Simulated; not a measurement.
# Does the (100) surface of AlN have states of its own in the gap?

A free-standing slab of AlN with (100) faces, 16 atoms in the cell. Calculated with the PBE functional (a plane-wave cutoff of 420 eV and 8 × 6 × 1 k-points). Curves are smoothed (Gaussian, σ = 0.15 eV).

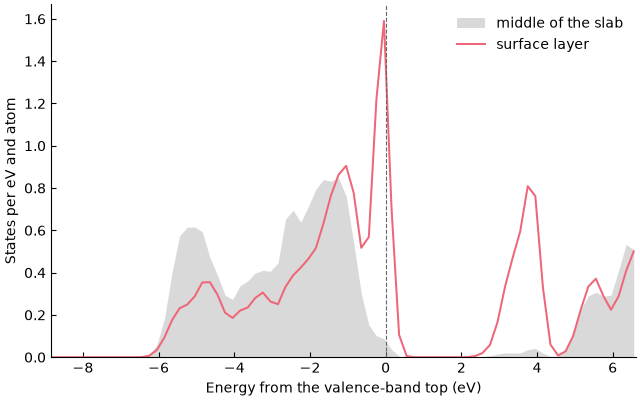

The slab as a whole has a gap of 2.6 eV. Read where the curves reach 6 % of their maximum, the gap is 2.6 eV at the surface and 5.0 eV in the middle, so surface states narrow it. Within 1 eV below zero the surface layer's states are nearly all N 2p (92 %), those in the middle mainly N 2p (87 %) with Al 3p (10 %).

PBE as a rule gives too small a gap. So thin a slab has no true bulk in its middle.

Measured cost: 46 s on 4 threads of Intel Xeon at 2.50GHz (Skylake/Cascade Lake), shared host (SCF, states at listed k-points and DOS, PBE, AlN, 16 atoms, k-mesh 8×6×1, cutoff 420 eV).
